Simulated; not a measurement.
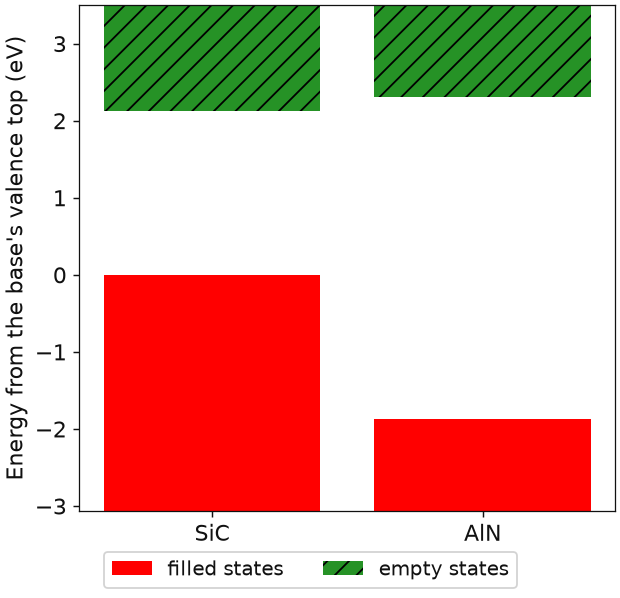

Band line-up at the interface of SiC(100) with a film of AlN(100) strained to its plane (in-plane strains −1.2 and 1.3 %); bulk band edges are aligned through the mean electrostatic potential of the relaxed stack. Method: DFT PBEsol, scalar-relativistic, plane waves, PAW.

### What are the offsets and the type of line-up?

Going from SiC to AlN, the valence top moves by −1.86 eV and the conduction bottom by 0.18 eV. The line-up is type I (straddling): both edges of SiC lie inside the gap of AlN, so electrons and holes both collect in SiC.

### What are the two gaps?

The gap of SiC is 2.12 eV and that of the strained AlN 4.17 eV.

Semilocal gaps are too small, which bears most on the conduction side.
